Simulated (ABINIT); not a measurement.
# Neighbours in CaSe, shell by shell

CaSe in the cubic space group Fm3̄m, with a = 5.792 Å. Cell and atoms were relaxed with LDA in ABINIT.

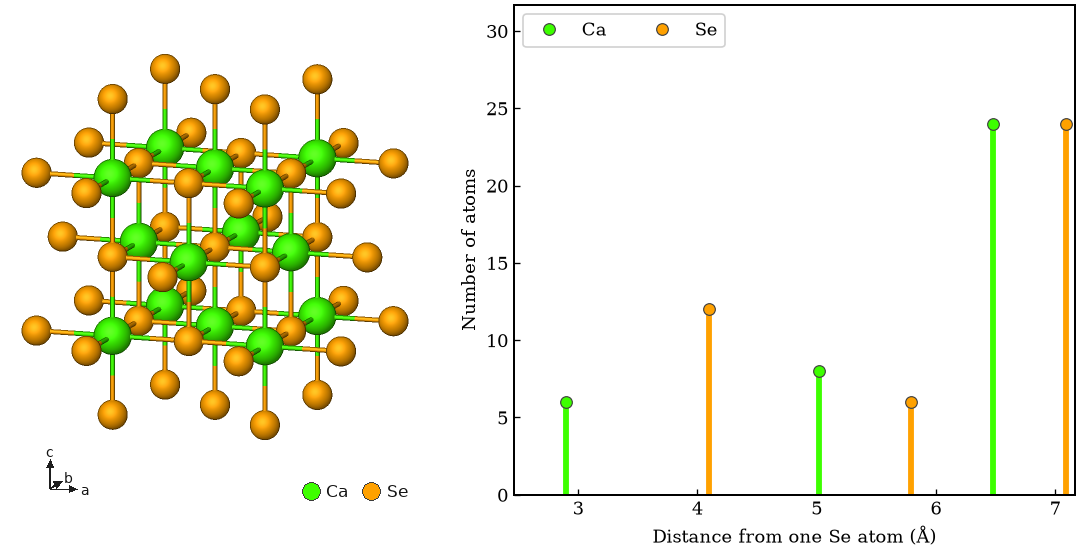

Counting outward from one Se, the atoms come in shells: 6 Ca at 2.90 Å, 12 Se at 4.10 Å, 8 Ca at 5.02 Å and 6 Se at 5.79 Å. A pair distribution function has its peaks at these distances, each broadened by the atoms' motion. The nearest other Se atoms lie 4.10 Å away, 1.41 times as far as the first shell.

| distance (Å) | element | atoms |
| --- | --- | --- |
| 2.896 | Ca | 6 |
| 4.096 | Se | 12 |
| 5.016 | Ca | 8 |
| 5.792 | Se | 6 |
| 6.476 | Ca | 24 |
| 7.094 | Se | 24 |

The run (ABINIT, relax cell and atoms, LDA, CaSe, 2 atoms, k-mesh 6×6×6, cutoff 544.2 eV) took 9.8 s on 4 MPI ranks of AMD EPYC 9R45 (Zen 5), shared host.
